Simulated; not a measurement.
# Run report: V5H19O22, single-point calculation

The run: single-point calculation of V5H19O22. Method and program: RKS PBE0-D4/def2-SVP.

The geometry comes from this level: r2SCAN-D4/def2-SVP.

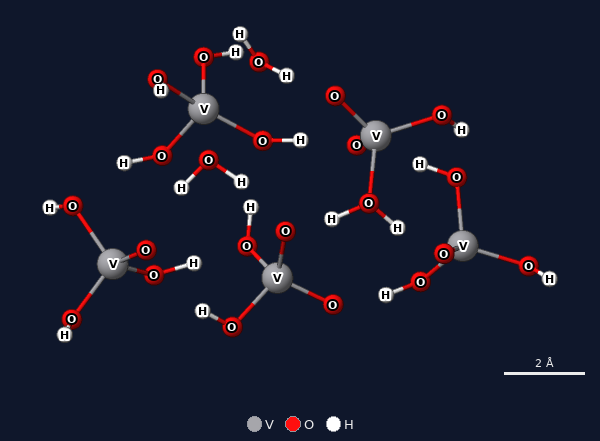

*The input geometry (ball-and-stick view, seen on its broad side). Sticks mark near contacts.*

### Results in brief

```tsv
quantity	value
outcome	converged
total energy	−173679.7446 eV
mean-field energy	−173678.1029 eV
dispersion energy	−1.6416 eV
SCF solution under orbital rotations	stable
HOMO	−8.79 eV
LUMO	−3.76 eV
largest force (length of the vector)	1.085 eV/Å
dipole moment	5.18 D
hardware	2 CPU threads and a GPU, shared host
wall time	7.5 s (CPU time 11 s)
peak memory	2 GiB
```

### Input file
```yaml
crystal:
  periodic: [false, false, false]
  atoms:
    - {symbol: V, position_ang: [-1.835781, -0.609141, 0.825211]}
    - {symbol: V, position_ang: [2.256474, -2.309097, -0.219749]}
    - {symbol: V, position_ang: [-0.735772, -4.632599, -1.510817]}
    - {symbol: V, position_ang: [-2.342402, 3.500748, 1.563833]}
    - {symbol: V, position_ang: [1.391300, 2.412423, -0.774160]}
    - {symbol: O, position_ang: [-3.617874, 4.041704, 2.635590]}
    - {symbol: O, position_ang: [2.033050, 3.035583, -2.277782]}
    - {symbol: O, position_ang: [-1.326536, 4.907663, 1.035521]}
    - {symbol: O, position_ang: [-3.022647, 2.766065, 0.199713]}
    - {symbol: O, position_ang: [2.391886, 3.417943, 0.303115]}
    - {symbol: O, position_ang: [-2.844413, -0.010603, 2.143345]}
    - {symbol: O, position_ang: [0.688821, 0.911767, -1.340395]}
    - {symbol: O, position_ang: [-1.340005, 2.483826, 2.279129]}
    - {symbol: O, position_ang: [-1.869264, 0.658540, -0.481577]}
    - {symbol: O, position_ang: [1.072032, 1.509867, 1.256860]}
    - {symbol: O, position_ang: [-0.109974, 3.248973, -0.604662]}
    - {symbol: O, position_ang: [3.152804, 1.124626, -0.661296]}
    - {symbol: O, position_ang: [-2.117010, -3.634913, -1.670783]}
    - {symbol: O, position_ang: [2.964739, -3.741068, -0.933786]}
    - {symbol: O, position_ang: [-0.250299, -0.778443, 1.325755]}
    - {symbol: O, position_ang: [-2.401848, -2.015655, 0.298642]}
    - {symbol: O, position_ang: [1.106334, -2.806100, 1.228420]}
    - {symbol: O, position_ang: [1.298582, -1.546527, -1.312991]}
    - {symbol: O, position_ang: [3.334052, -1.263919, 0.355491]}
    - {symbol: O, position_ang: [-0.301848, -4.610454, 0.026790]}
    - {symbol: O, position_ang: [-1.052278, -6.270597, -2.047737]}
    - {symbol: O, position_ang: [0.601159, -3.942203, -2.461456]}
    - {symbol: H, position_ang: [-3.603030, 3.892904, 3.592706]}
    - {symbol: H, position_ang: [2.028176, 2.428841, -3.034992]}
    - {symbol: H, position_ang: [-1.789635, 5.619515, 0.565088]}
    - {symbol: H, position_ang: [-2.583643, 1.882120, -0.173889]}
    - {symbol: H, position_ang: [2.566304, 3.040560, 1.181527]}
    - {symbol: H, position_ang: [-2.377663, 0.678500, 2.653222]}
    - {symbol: H, position_ang: [0.994596, -0.068280, -1.334451]}
    - {symbol: H, position_ang: [0.331068, 1.981138, 1.697746]}
    - {symbol: H, position_ang: [-1.010756, 0.845025, -0.943293]}
    - {symbol: H, position_ang: [0.727254, 0.574613, 1.256015]}
    - {symbol: H, position_ang: [-0.316358, 4.043116, -0.039410]}
    - {symbol: H, position_ang: [3.915891, 1.640656, -0.366346]}
    - {symbol: H, position_ang: [-2.353834, -3.009377, -0.907042]}
    - {symbol: H, position_ang: [2.364032, -4.114586, -1.621609]}
    - {symbol: H, position_ang: [0.468999, -1.950511, 1.381464]}
    - {symbol: H, position_ang: [3.219834, 0.230075, -0.210135]}
    - {symbol: H, position_ang: [0.511751, -3.566123, 0.944927]}
    - {symbol: H, position_ang: [-0.942540, -7.028974, -1.454459]}
    - {symbol: H, position_ang: [0.726295, -2.967612, -2.367306]}
basis:
  gaussian: {orbitals: def2-SVP, fitting: {mean_field: def2-universal-jkfit}, initial_orbitals: start.molden}
hamiltonian: {xc: pbe0, dispersion: d4}
scf: {omitted_lower_state_checks: [starts]}
output: {forces: true, orbitals: {seedname: orbitals}}
```

Command:
```bash
dft run in.yaml --threads 2 --pin off --events-out ev --progress --plain --max-ram 22528MiB --backend cuda --devices 0, --max-vram 18GiB
```

### Output
```
Functional definition: PBE0
  name "PBE0"
  cite "Adamo & Barone, J. Chem. Phys. 110, 6158 (1999) doi:10.1063/1.478522"
  cite "Perdew, Burke & Ernzerhof, Phys. Rev. Lett. 77, 3865 (1996) doi:10.1103/PhysRevLett.77.3865"
  parent pbe
  parameter a = 0.25
  parameter kappa = 0.804
  parameter beta = 0.06672455060314922
  exchange = (1 - a)*pbe_x(kappa = kappa, mu = beta*pi^2/3) + a*exact_x
  correlation = pbe_c(beta = beta)
these checks for a lower state are left out or cut short: starts
3356 factors; integrals over basis functions are off by at most 1.7e-1 eV
mean field evaluation 1: about -173677.7393 eV, gradient 1.2e1 eV
mean field evaluation 2: about -173678.1043 eV, gradient 4.6e-1 eV
mean field evaluation 4: about -173678.1028 eV, gradient 3.8e-3 eV
mean field -173678.10276997 eV, -6382.5525535501 hartree, gradient 1.7e-5 eV, S^2 0.000000; 0 other end points of the search recorded, 0 dependent functions left out
the calculation of the forces begins
reference -173678.10292023 eV, -6382.5525590721 hartree; 155, 155 occupied and 403, 403 virtual orbitals, 3356 factors
Total energy: -173679.74455409 eV, -6382.6128880038 hartree
Atom 0 at    -1.835781    -0.609141     0.825211 Å, force     0.053449    -0.739621    -0.047919 eV/Å
Atom 1 at     2.256474    -2.309097    -0.219749 Å, force     0.360187     0.713506    -0.334403 eV/Å
Atom 2 at    -0.735772    -4.632599    -1.510817 Å, force     0.007403     0.025242     0.634595 eV/Å
Atom 3 at    -2.342402     3.500748     1.563833 Å, force     0.228611    -0.591275     0.166572 eV/Å
Atom 4 at     1.391300     2.412423    -0.774160 Å, force    -0.268620     0.202669    -0.211525 eV/Å
Atom 5 at    -3.617874     4.041704     2.635590 Å, force     0.330411    -0.159285    -0.106828 eV/Å
Atom 6 at     2.033050     3.035583    -2.277782 Å, force    -0.217323    -0.272875     0.369925 eV/Å
Atom 7 at    -1.326536     4.907663     1.035521 Å, force    -0.213637    -0.145854    -0.027189 eV/Å
Atom 8 at    -3.022647     2.766065     0.199713 Å, force     0.356165     0.100916     0.439428 eV/Å
Atom 9 at     2.391886     3.417943     0.303115 Å, force    -0.215044    -0.344694    -0.140797 eV/Å
Atom 10 at    -2.844413    -0.010603     2.143345 Å, force     0.344216    -0.018368    -0.207534 eV/Å
Atom 11 at     0.688821     0.911767    -1.340395 Å, force     0.270447     0.262916     0.172564 eV/Å
Atom 12 at    -1.340005     2.483826     2.279129 Å, force    -0.678377     0.704467    -0.456714 eV/Å
Atom 13 at    -1.869264     0.658540    -0.481577 Å, force     0.152562    -0.129004     0.109414 eV/Å
Atom 14 at     1.072032     1.509867     1.256860 Å, force    -0.243085    -0.069731     0.022305 eV/Å
Atom 15 at    -0.109974     3.248973    -0.604662 Å, force     0.573149    -0.129406     0.004756 eV/Å
Atom 16 at     3.152804     1.124626    -0.661296 Å, force     0.129437    -0.038291     0.176442 eV/Å
Atom 17 at    -2.117010    -3.634913    -1.670783 Å, force     0.410447    -0.187899     0.216795 eV/Å
Atom 18 at     2.964739    -3.741068    -0.933786 Å, force    -0.299467     0.290595     0.062986 eV/Å
Atom 19 at    -0.250299    -0.778443     1.325755 Å, force    -0.672407     0.060327    -0.208554 eV/Å
Atom 20 at    -2.401848    -2.015655     0.298642 Å, force     0.369947     0.952446     0.337568 eV/Å
Atom 21 at     1.106334    -2.806100     1.228420 Å, force    -0.222215     0.058194    -0.145789 eV/Å
Atom 22 at     1.298582    -1.546527    -1.312991 Å, force     0.500863    -0.409436     0.578900 eV/Å
Atom 23 at     3.334052    -1.263919     0.355491 Å, force    -0.679435    -0.638631    -0.358167 eV/Å
Atom 24 at    -0.301848    -4.610454     0.026790 Å, force    -0.289733    -0.028777    -1.044978 eV/Å
Atom 25 at    -1.052278    -6.270597    -2.047737 Å, force     0.104927     0.268273     0.256763 eV/Å
Atom 26 at     0.601159    -3.942203    -2.461456 Å, force    -0.236595     0.051582     0.242386 eV/Å
Atom 27 at    -3.603030     3.892904     3.592706 Å, force    -0.008822     0.023580    -0.146833 eV/Å
Atom 28 at     2.028176     2.428841    -3.034992 Å, force    -0.006020     0.079327     0.117869 eV/Å
Atom 29 at    -1.789635     5.619515     0.565088 Å, force     0.079337    -0.096524     0.079719 eV/Å
Atom 30 at    -2.583643     1.882120    -0.173889 Å, force    -0.090726     0.127220     0.052717 eV/Å
Atom 31 at     2.566304     3.040560     1.181527 Å, force    -0.057173     0.054917    -0.158074 eV/Å
Atom 32 at    -2.377663     0.678500     2.653222 Å, force    -0.102227    -0.083845    -0.046159 eV/Å
Atom 33 at     0.994596    -0.068280    -1.334451 Å, force    -0.049658     0.209269    -0.023425 eV/Å
Atom 34 at     0.331068     1.981138     1.697746 Å, force     0.154404    -0.078856    -0.074461 eV/Å
Atom 35 at    -1.010756     0.845025    -0.943293 Å, force    -0.170906    -0.043419     0.081142 eV/Å
Atom 36 at     0.727254     0.574613     1.256015 Å, force     0.065975     0.171383     0.019166 eV/Å
Atom 37 at    -0.316358     4.043116    -0.039410 Å, force     0.034805    -0.129604    -0.095490 eV/Å
Atom 38 at     3.915891     1.640656    -0.366346 Å, force    -0.141314    -0.078722    -0.070756 eV/Å
Atom 39 at    -2.353834    -3.009377    -0.907042 Å, force     0.034047    -0.123549    -0.159524 eV/Å
Atom 40 at     2.364032    -4.114586    -1.621609 Å, force     0.110703     0.027635     0.082632 eV/Å
Atom 41 at     0.468999    -1.950511     1.381464 Å, force     0.100634    -0.141573    -0.000246 eV/Å
Atom 42 at     3.219834     0.230075    -0.210135 Å, force    -0.007895     0.178982    -0.104162 eV/Å
Atom 43 at     0.511751    -3.566123     0.944927 Å, force     0.134992     0.143040     0.084650 eV/Å
Atom 44 at    -0.942540    -7.028974    -1.454459 Å, force    -0.024801     0.126296    -0.113290 eV/Å
Atom 45 at     0.726295    -2.967612    -2.367306 Å, force    -0.011635    -0.153545    -0.026471 eV/Å
Dipole moment:     0.330792     0.896304     0.501580 e Å
Checks for a lower state left out: starts
```

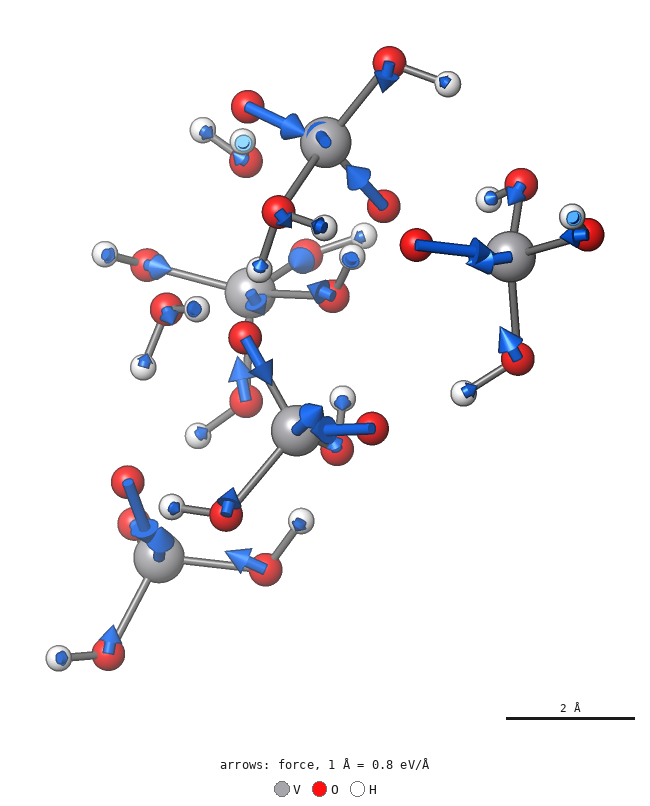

*Forces on the atoms as blue arrows (ball-and-stick view, seen at a tilt).*

The largest act on O13, O25 (1.08 eV/Å); O21 (1.08 eV/Å); O24 (1.00 eV/Å); O23 (0.87 eV/Å), among others. Atoms are counted from 1 in the order of the input and aren't labelled in the picture. The geometry is not a stationary point of this energy.

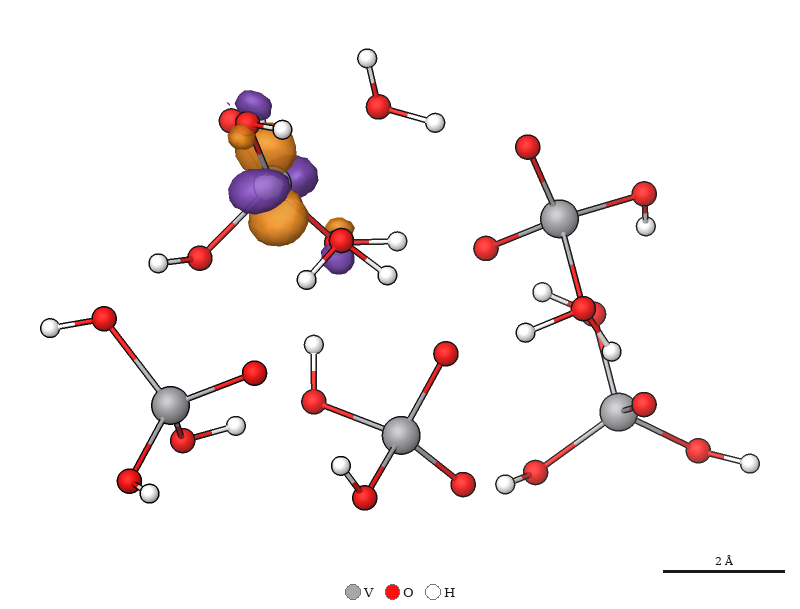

*The LUMO at ±0.3 Å⁻³ᐟ² (orange and purple are the two phases), seen at a tilt.*

It lies mainly on V5 (70 %), O10 (10 %) and O12 (10 %). Its energy is −3.76 eV.

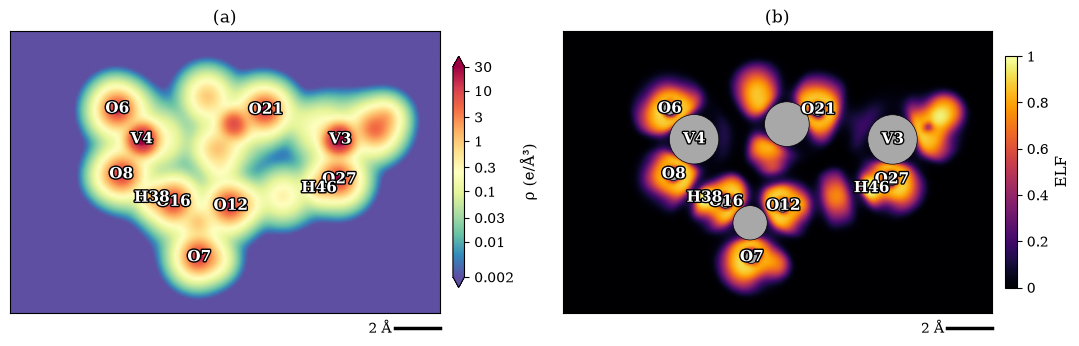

*(a) electron density; (b) ELF on the plane of atoms V3, O27 and H46. Grey discs, where drawn, cover atomic cores.*

Atoms in the plane: V, O and H. V–O (1.75 Å): ρ is about 1.2 e/Å³ halfway; the ELF peaks at about 0.85 in the valence shell of O, 0.5 Å from its nucleus, and is about 0.25 at the midpoint. V–O (1.81 Å): ρ at the midpoint is about 0.99 e/Å³; the ELF peaks at about 0.85 in the valence shell of O, 0.6 Å from its nucleus, and is about 0.25 at the midpoint.

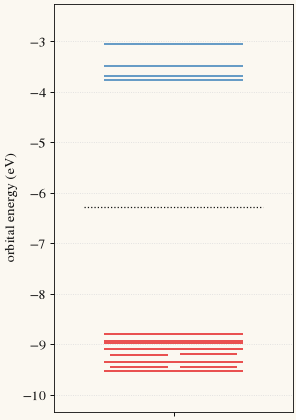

*Orbital energies near the frontier; the dotted line parts filled from empty levels, and levels within 0.02 eV of each other stand side by side.*

Highest filled −8.79 eV, lowest empty −3.76 eV, 5.03 eV apart.

Hardware: one NVIDIA H100 GPU, with 2 threads of AMD EPYC 7R13. The machine and GPU were shared, and the program was a development build.
